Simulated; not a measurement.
**TmCu (Pm-3m): relaxing the cell for a phonon run**

Aim: bring TmCu (Pm-3m) to small forces and stress, as phonons need.

Main program and level: unnamed code; DFT LDA, scalar-relativistic, plane waves, PAW.

In doubt: a part-filled 4f shell, where there is one, can sit in one of many states (steps 2, 3, 4, 6, 7), so energies may not be the lowest and differences between runs may mislead; derivatives with an open 4f shell can jump between states (steps 2, 3, 4, 6, 7), which bears on forces and vibrations.

## 1. Set-up

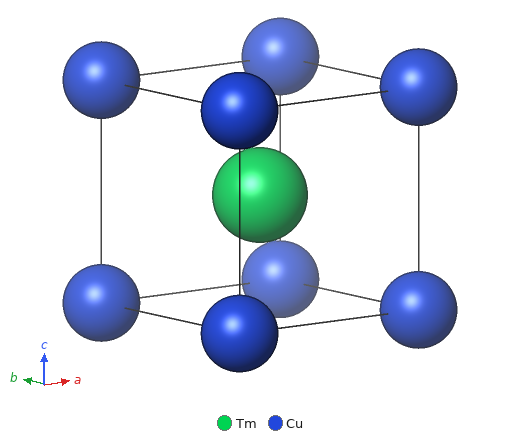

The cell as given, from a free direction (thulium green, copper blue). Some periodic images of atoms are drawn too.

## 2. A magnetic order at the starting cell, 2 atoms

Phonons depend on the magnetic state, so simple orders are compared first, at the starting cell. This run starts ferromagnetic.

input.yaml

```yaml
crystal:
  lattice:
    - [3.38448683, 0.0, 0.0]
    - [0.0, 3.38448683, 0.0]
    - [0.0, 0.0, 3.38448683]
  atoms:
    - { symbol: Tm, position: [0.5, 0.5, 0.5], spin: 2.0 }
    - { symbol: Cu, position: [0.0, 0.0, 0.0] }
kpoints:
  mp_grid: { grid: [8, 8, 8] }
hamiltonian:
  xc: lda
scf:
  occupations: { method: gaussian, width: 0.05 }
  max_iter: 100
output:
  forces: true
  stress: true
  eigenvalues: true
  populations: true
magnetization:
  spin_polarized: true
```

The run is started by

```bash
$ dft run input.yaml --threads 4 --pin off --max-ram 14336MiB --backend cpu --events-out ev --progress --plain --runs-dir out
```

Numbers of over 12 decimals in the logs are rounded to 6 here.

Output:

```text
[...]
k-point 2 ↑: bands = [... 17 lower, 13.4027, 13.5101, 13.5230, 13.5230, 15.1684, 15.9002, 18.4593, 18.4593, ... 2 higher]
  k-point 34 ↓: bands = [... 17 lower, 14.2757, 14.2757, 14.2757, 14.4867, 14.4867, 14.4867, 16.9418, 22.0399, ... 2 higher]
--- Löwdin populations: 2 sites ---
  site symbol       q [e]    m [muB]
     0     Tm     23.4801     1.2569
     1     Cu     18.4332    -0.0091
  spilling = 0.002064 (of n_electrons = 42.000000)
[key lines of the parts left out:]
SCF converged after 22 iterations
Magnetization: 1.2417 μB (21.6209 up, 20.3791 down)
Free energy (F): -19238.264991 eV
Fermi energy:    14.453304 eV
P = ⅓ Tr σ = -2.6622 GPa (-26.622 kbar)
```

It took 11 s on 4 threads of Arm Neoverse N1, shared host; peak memory 0.38 GiB.

Numbers from this step:

| Item | Value |
| --- | --- |
| magnetization | 1.242 μB |
| absolute magnetization | 1.375 μB |
| site moments | 1.303, -0.02909 μB |
| pressure | -2.662 GPa |
| volume per atom | 19.38 Å³ |
| gap on the k-mesh | 0 eV |

The cell carries a net spin moment of 1.24 μB and an absolute one of 1.37 μB.

## 3. A magnetic order at the starting cell, 4 atoms

Phonons depend on the magnetic state, so simple orders are compared first, at the starting cell. This run starts antiferromagnetic, q = (0.5, 0.5, 0.5).

System of this step: TmCu (Pm-3m). Symmetry: Pm-3m, No. 221, cubic system. Conventional cell: a = 3.384 Å, b = 3.384 Å, c = 3.384 Å, α = 90.00°, β = 90.00°, γ = 90.00°. Tm has 8 Cu at 2.93 Å nearest. Cu has 8 Tm at 2.93 Å nearest. Farther neighbours are not listed.

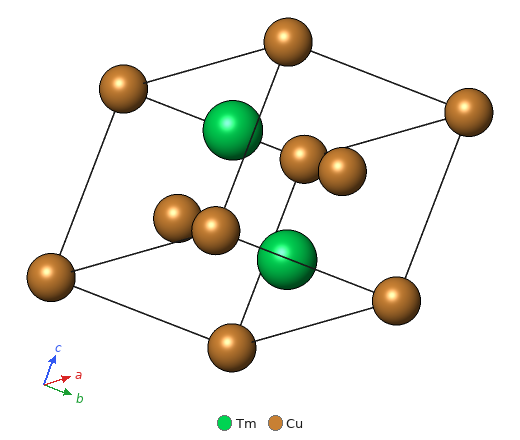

The cell of this step (thulium green, copper orange). Some periodic images of atoms are drawn too.

input.yaml, the sections that differ from step 2:

```yaml
crystal:
  lattice:
    - [3.38448683, 3.38448683, 0.0]
    - [3.38448683, 0.0, 3.38448683]
    - [3.38448683, 0.0, -3.38448683]
  atoms:
    - { symbol: Tm, position: [0.5, 0.25, 0.75], spin: 2.0 }
    - { symbol: Tm, position: [0.5, 0.75, 0.25], spin: -2.0 }
    - { symbol: Cu, position: [0.0, 0.0, 0.0] }
    - { symbol: Cu, position: [0.0, 0.5, 0.5] }
# kpoints, hamiltonian, scf, output, magnetization: as in step 2
```

Output:

```text
[...]
Crystal: 4 atoms, lattice volume = 77.537 Å³
Basis set: ecut = 420 eV, 1459 PW (Γ)
Bands: 53, of which v1, the nominal top of the filled ones, is band 42 counted from 1 (41 counted from 0)
Symmetry: 48 space group operations
[...]
k-points: 29 of 512
[...]
Starting moments: Σ|m| = 4 μB on 2 of 4 sites
[...]
k-point 28 ↓: bands = [... 38 lower, 14.3162, 14.3572, 14.3572, 14.4444, 14.4444, 14.5049, 16.5333, 16.5333, ... 7 higher]
--- Löwdin populations: 4 sites ---
  site symbol       q [e]    m [muB]
     0     Tm     23.4884     1.2883
     1     Tm     23.4884    -1.2883
     2     Cu     18.4239    -0.0000
     3     Cu     18.4239    -0.0000
  spilling = 0.002089 (of n_electrons = 84.000000)
[key lines of the parts left out:]
SCF converged after 31 iterations
Magnetization: -0.0000 μB (42.0000 up, 42.0000 down)
Free energy (F): -38476.542147 eV
Fermi energy:    14.469199 eV
P = ⅓ Tr σ = -2.9007 GPa (-29.007 kbar)
```

Elapsed: 46 s, on 4 threads; peak memory 0.52 GiB.

Numbers from this step:

```
absolute magnetization : 2.675 μB
site moments           : 1.323, -1.323, 4.84e-8, 4.84e-8 μB
pressure               : -2.901 GPa
```

The cell carries a net spin moment of 0.00 μB and an absolute one of 2.67 μB, so the moments cancel.

## 4. A magnetic order at the starting cell, 4 atoms (run 2)

Phonons depend on the magnetic state, so simple orders are compared first, at the starting cell. This run starts antiferromagnetic, q = (0, 0, 0.5).

input.yaml, the sections that differ from step 3:

```yaml
crystal:
  lattice:
    - [3.38448683, 0.0, 0.0]
    - [0.0, 3.38448683, 0.0]
    - [0.0, 0.0, 6.76897366]
  atoms:
    - { symbol: Tm, position: [0.5, 0.5, 0.25], spin: 2.0 }
    - { symbol: Tm, position: [0.5, 0.5, 0.75], spin: -2.0 }
    - { symbol: Cu, position: [0.0, 0.0, 0.0] }
    - { symbol: Cu, position: [0.0, 0.0, 0.5] }
kpoints:
  mp_grid: { grid: [8, 8, 4] }
# hamiltonian, scf, output, magnetization: as in step 3
```

Output:

```text
[...]
Crystal: 4 atoms, lattice volume = 77.537 Å³
Basis set: ecut = 420 eV, 1495 PW (Γ)
Bands: 53, of which v1, the nominal top of the filled ones, is band 42 counted from 1 (41 counted from 0)
Symmetry: 16 space group operations
[...]
k-points: 45 of 256
[...]
Starting moments: Σ|m| = 4 μB on 2 of 4 sites
[...]
k-point 44 ↓: bands = [... 38 lower, 14.2689, 14.2689, 14.2791, 14.3512, 14.3512, 14.4829, 14.7036, 14.7036, ... 7 higher]
--- Löwdin populations: 4 sites ---
  site symbol       q [e]    m [muB]
     0     Tm     23.4816     1.2657
     1     Tm     23.4817    -1.2656
     2     Cu     18.4318     0.0000
     3     Cu     18.4318     0.0000
  spilling = 0.002062 (of n_electrons = 84.000000)
[key lines of the parts left out:]
SCF converged after 34 iterations
Magnetization: 0.0001 μB (42.0000 up, 42.0000 down)
Free energy (F): -38476.551420 eV
Fermi energy:    14.428835 eV
P = ⅓ Tr σ = -2.8745 GPa (-28.745 kbar)
```

Elapsed: 58 s, on 4 threads; peak memory 0.61 GiB; 3.7 min of CPU time.

The cell carries a net spin moment of 0.00 μB and an absolute one of 2.71 μB, so the moments cancel.

## 5. The orders compared

An antiferromagnetic start is carried into the relaxation if it ends more than 3 meV per atom below the ferromagnetic start.

Numbers from this step:

| Item | Value |
| --- | --- |
| start carried on | antiferromagnetic, q = (0, 0, 0.5) |

Orders, by row:

```tsv
starting order	atoms	energy from the first start (meV/atom)	largest moment (μB)	gap on mesh (eV)	net moment of the cell (μB)	order kept
ferromagnetic	2	0	1.3	0	1.24	yes
antiferromagnetic, q = (0.5, 0.5, 0.5)	4	-2.8	1.32	0	0	yes
antiferromagnetic, q = (0, 0, 0.5)	4	-5.8	1.32	0	0	yes
```

The start carried on is the antiferromagnetic, q = (0, 0, 0.5) one.

## 6. A coarse first look

A quick single point on a coarse mesh tells whether the cell has a gap and how far it is from rest, which sets the k mesh and smearing that follow.

Edit input.yaml of step 4 so:

```diff
@@ -11,3 +11,3 @@
 kpoints:
-  mp_grid: { grid: [8, 8, 4] }
+  mp_grid: { grid: [6, 6, 4] }
 hamiltonian:
@@ -15,4 +15,4 @@
 scf:
-  occupations: { method: gaussian, width: 0.05 }
-  max_iter: 100
+  occupations: { method: gaussian, width: 0.1 }
+  lower_state_search: "off"
 output:
```

Output:

```text
[...]
Crystal: 4 atoms, lattice volume = 77.537 Å³
Basis set: ecut = 420 eV, 1495 PW (Γ)
Bands: 53, of which v1, the nominal top of the filled ones, is band 42 counted from 1 (41 counted from 0)
Symmetry: 16 space group operations
[...]
k-points: 30 of 144
[...]
Starting moments: Σ|m| = 4 μB on 2 of 4 sites
[...]
k-point 29 ↓: bands = [... 38 lower, 14.3063, 14.3063, 14.3133, 14.3552, 14.3552, 14.4958, 14.7221, 14.7221, ... 7 higher]
--- Löwdin populations: 4 sites ---
  site symbol       q [e]    m [muB]
     0     Tm     23.4846     1.2492
     1     Tm     23.4846    -1.2492
     2     Cu     18.4279    -0.0000
     3     Cu     18.4279    -0.0000
  spilling = 0.002083 (of n_electrons = 84.000000)
[key lines of the parts left out:]
SCF converged after 31 iterations
Magnetization: 0.0000 μB (42.0000 up, 42.0000 down)
Free energy (F): -38476.558885 eV
Fermi energy:    14.476285 eV
P = ⅓ Tr σ = -2.8027 GPa (-28.027 kbar)
```

It took 11 s on 4 threads; peak memory 0.51 GiB; 40 s of CPU time.

This step gave:

| Item | Value |
| --- | --- |
| absolute magnetization | 2.666 μB |
| site moments | 1.304, -1.304, -2.05e-18, 5.91e-19 μB |
| pressure | -2.803 GPa |

The coarse mesh shows no gap and a pressure of -2.8 GPa.

## 7. Relaxation

Harmonic phonons are second derivatives at a point where the forces vanish, and they are wanted at zero stress, so atoms and cell are relaxed first.

input.yaml

```yaml
crystal:
  lattice:
    - [3.38448683, 0.0, 0.0]
    - [0.0, 3.38448683, 0.0]
    - [0.0, 0.0, 6.76897366]
  atoms:
    - { symbol: Tm, position: [0.5, 0.5, 0.25], spin: 1.43 }
    - { symbol: Tm, position: [0.5, 0.5, 0.75], spin: -1.43 }
    - { symbol: Cu, position: [0.0, 0.0, 0.0] }
    - { symbol: Cu, position: [0.0, 0.0, 0.5] }
kpoints:
  mp_grid: { grid: [12, 12, 6] }
hamiltonian:
  xc: lda
scf:
  occupations: { method: gaussian, width: 0.1 }
output:
  forces: true
  stress: true
  eigenvalues: true
  populations: true
  write_density: true
  write_potential: true
  elf: true
  volumetric_format: npy
magnetization:
  spin_polarized: true
relax:
  adjacent_minimum: "off"
  f_tol: 0.005
  max_steps: 80
  cell: { stress_tol: 0.05 }
```

Output:

```text
Warning: where an SCF of this run starts from atoms to list the orders of its open shells, Tm (site 0, from 0) starts with 1.50 μB on its 4f shell, in the place of the 1.43 μB that the deck gives it: an open f shell starts with all that it can hold by Hund's first rule. To start from spheres of the given moment, type scf.initial_density.shell_occupations: []
[...]
Crystal: 4 atoms, lattice volume = 77.537 Å³
Basis set: ecut = 420 eV, 1495 PW (Γ)
Bands: 53, of which v1, the nominal top of the filled ones, is band 42 counted from 1 (41 counted from 0)
Symmetry: 16 space group operations
[...]
k-points: 112 of 864
[...]
Starting moments: Σ|m| = 2.86 μB on 2 of 4 sites
[...]
SCF iter   1: F=—  HF=-38480.931178 eV  |F-HF|=—  |Δ(HF+E_count)|=         —  Δρ=1.49e-1 (↑1.49e-1 ↓1.49e-1)  dr2=4.93e1  dr2_m=8.64e-2  M=0.000 μB ∫|m|=2.747 μB  β_m=0.30  ethr=3.10e-3  ⟨swp⟩=5.7  Hψ=24148  notcnv=0  defer=41
[...]
SCF iter  17: F=-38476.594940 eV  HF=-38476.594940 eV  |F-HF|=1.56e-8  |Δ(HF+E_count)|=   6.80e-9  Δρ=3.67e-6 (↑3.67e-6 ↓3.67e-6)  dr2=8.10e-9  dr2_m=4.80e-9  M=0.000 μB ∫|m|=2.673 μB  ethr=1.72e-11  ⟨swp⟩=15.9  Hψ=54356  notcnv=0
SCF 1 converged in 17 iterations: F = -38476.594940 eV  dr2 = 8.10e-9
[...]
relax step   1: F+E_penalty+E_count = -38476.59494042 eV  Δ(F+E_penalty+E_count) = +0.000e0 eV  max|allowed force component| = 2.524e-29 eV/Å  Δτ_max = 0.0000 Å  P = -2.882 GPa  Ω = 77.537 Å³  (17 SCF iters, dr2 threshold 1.00e-7 eV, accepted)
Crystal: 4 atoms, lattice volume = 72.435 Å³
Basis set: ecut = 420 eV, 1447 PW (Γ)
[...]
Starting moments: Σ|m| = 2.86 μB on 2 of 4 sites; this step starts from the density that it was given
[...]
iter 1 solved again at ethr=4.88e-4 eV; its pass at ethr=3.10e-3 eV (dr2=4.10e-1 eV) is discarded
[...]
SCF iter  11: F=-38476.619384 eV  HF=-38476.619384 eV  |F-HF|=1.91e-7  |Δ(HF+E_count)|=   1.31e-7  Δρ=1.10e-5 (↑1.10e-5 ↓1.10e-5)  dr2=1.08e-7  dr2_m=3.26e-8  M=0.000 μB ∫|m|=2.678 μB  ethr=1.71e-10  ⟨swp⟩=15.0  Hψ=61011  notcnv=0
SCF 2 converged in 11 iterations: F = -38476.619384 eV  dr2 = 1.08e-7
relax step   2: F+E_penalty+E_count = -38476.61938371 eV  Δ(F+E_penalty+E_count) = -2.444e-2 eV  max|allowed force component| = 5.157e-29 eV/Å  Δτ_max = 0.0000 Å  P = +1.773 GPa  Ω = 72.435 Å³  energy of the carried Pulay correction = +2.049e-3 eV  (11 SCF iters, dr2 threshold 4.00e-7 eV, accepted)
Crystal: 4 atoms, lattice volume = 74.295 Å³
[...]
SCF iter  11: F=-38476.627907 eV  HF=-38476.627907 eV  |F-HF|=2.09e-7  |Δ(HF+E_count)|=   3.13e-8  Δρ=1.40e-5 (↑1.40e-5 ↓1.40e-5)  dr2=2.10e-7  dr2_m=6.45e-8  M=0.000 μB ∫|m|=2.678 μB  ethr=7.75e-11  ⟨swp⟩=10.2  Hψ=54478  notcnv=0
SCF 3 converged in 11 iterations: F = -38476.627907 eV  dr2 = 2.10e-7
relax step   3: F+E_penalty+E_count = -38476.62790676 eV  Δ(F+E_penalty+E_count) = -8.523e-3 eV  max|allowed force component| = 4.713e-29 eV/Å  Δτ_max = 0.0000 Å  P = -0.133 GPa  Ω = 74.295 Å³  energy of the carried Pulay correction = +1.286e-3 eV  (11 SCF iters, dr2 threshold 4.00e-7 eV, accepted)
[...]
relax step   4: F+E_penalty+E_count = -38476.62802463 eV  Δ(F+E_penalty+E_count) = -1.179e-4 eV  max|allowed force component| = 5.111e-29 eV/Å  Δτ_max = 0.0000 Å  P = -0.005 GPa  Ω = 74.163 Å³  energy of the carried Pulay correction = +1.340e-3 eV  (10 SCF iters, dr2 threshold 5.38e-8 eV, accepted)
[...]
the translation (0, 0, 0.5) carries every atom to within crystal.symmetry.tolerance of an atom of its element with the starting moment reversed, but both spin channels are solved: the dense FFT box has an odd point count along it
[...]
SCF iter  15: F=-38476.626786 eV  HF=-38476.626786 eV  |F-HF|=2.18e-11  |Δ(HF+E_count)|=  7.28e-12  Δρ=1.31e-7 (↑1.99e-8 ↓1.31e-7)  dr2=1.12e-11  dr2_m=2.69e-12  M=0.000 μB ∫|m|=2.678 μB  ethr=1.00e-12  ⟨swp⟩=6.1  Hψ=66798  notcnv=0
SCF 5 converged in 15 iterations: F = -38476.626786 eV  dr2 = 1.12e-11
relax step   5: F+E_penalty+E_count = -38476.62678594 eV  Δ(F+E_penalty+E_count) = +1.239e-3 eV  max|allowed force component| = 1.946e-7 eV/Å  Δτ_max = 0.0000 Å  P = -0.013 GPa  Ω = 74.163 Å³  stress off target by 2.06e-2 GPa  SCF on the basis re-selected at this cell (its energy is not comparable with the rows above)  (15 SCF iters)
basis re-selected at this cell: Δ(F+E_penalty+E_count) = +1.239e-3 eV, ΔP = -0.008 GPa vs the last step (what re-selecting the basis moved, of the pressure what is left beyond the Pulay correction that the steps carried, after the strain that the cell walked since its last selection, with what the two solves' SCF thresholds leave and, on support functions, any second-order correction that the steps lacked; it is no measure of the basis error at this ecutwfc). The dense FFT grid was sized anew with the basis: this SCF ran on 24×24×45 points, the steps before it on 24×24×48, so part of this shift can come from that change (see relax.cell in the input reference). [rest of the remark cut]
SCF converged after 15 iterations
Magnetization: 0.0000 μB (42.0000 up, 42.0000 down)
Absolute magnetization: 2.6793 μB (∫|ρ↑−ρ↓|, with the PAW one-centre terms)
[...]
Per-site moments (μB) at R_I (Å): [(1.312187, 1.191265), (-1.312186, 1.191265), (-2.9126227345369357e-9, 1.191265), (-2.9126225992071294e-9, 1.191265)]
Free energy (F): -38476.626786 eV
[...]
Internal energy: -38476.510742 eV  (E = F + TS)
E sigma→0 (E₀):  -38476.568764 eV
Entropy (-TS):   -0.116044 eV (-29.011 meV/atom)
Fermi energy:    15.260070 eV
[...]
--- Stress (GPa, compression-positive) ---
       -0.020598       0.000000       0.000000
        0.000000      -0.020598       0.000000
        0.000000       0.000000       0.000702
  P = ⅓ Tr σ = -0.0135 GPa (-0.135 kbar)
--- Band table (eV; the first three rows and the last of 224) ---
  k-point 0 ↑: bands = [... 38 lower, 15.1408, 15.1408, 15.1817, 15.2224, 15.2224, 16.6235, 16.7018, 16.7067, ... 7 higher]
  k-point 1 ↑: bands = [... 38 lower, 15.1379, 15.1379, 15.1814, 15.2208, 15.2208, 16.6272, 16.6911, 16.7048, ... 7 higher]
  k-point 2 ↑: bands = [... 38 lower, 15.1321, 15.1807, 15.2179, 15.2179, 15.2401, 16.5348, 16.6352, 16.7003, ... 7 higher]
  k-point 111 ↓: bands = [... 38 lower, 15.0825, 15.0825, 15.1063, 15.1169, 15.1169, 15.2916, 15.5153, 15.5153, ... 7 higher]
--- Relaxed structure (4 steps of the walk, 4 accepted, 1 SCFs on fresh bases) ---
  F+E_penalty+E_count = -38476.62678594 eV   max|allowed force component| = 1.946e-7 eV/Å   (the final SCF, on the basis selected at the relaxed cell)
  cell:  # Å, volume = 74.1629 Å³
    - [3.330450, 0, 0.0]
    - [0, 3.330450, 0.0]
    - [0.0, 0.0, 6.686226]
  atoms:
    - { symbol: Tm, position: [0.500000, 0.500000, 0.250000] }
    - { symbol: Tm, position: [0.500000, 0.500000, 0.75] }
    - { symbol: Cu, position: [0, 0.0, 0.0] }
    - { symbol: Cu, position: [0, 0.0, 0.5] }
--- Löwdin populations: 4 sites ---
  site symbol       q [e]    m [muB]
     0     Tm     23.5223     1.2569
     1     Tm     23.5223    -1.2569
     2     Cu     18.3948     0.0000
     3     Cu     18.3948     0.0000
  spilling = 0.001974 (of n_electrons = 84.000000)
```

It took 2.9 min on 4 threads; peak memory 0.91 GiB; 11 min of CPU time.

[end of part 1 of 2]

[Logs are printed without paths, hosts, clocks, repeated set-up lines and the standing remarks that a program may print on its own settings, such as how far it seeks lower states.]

[Hosts, paths, dates, database ids (printed as entryN), source tags and the programs' standing remarks are cut or masked in the printed files.]
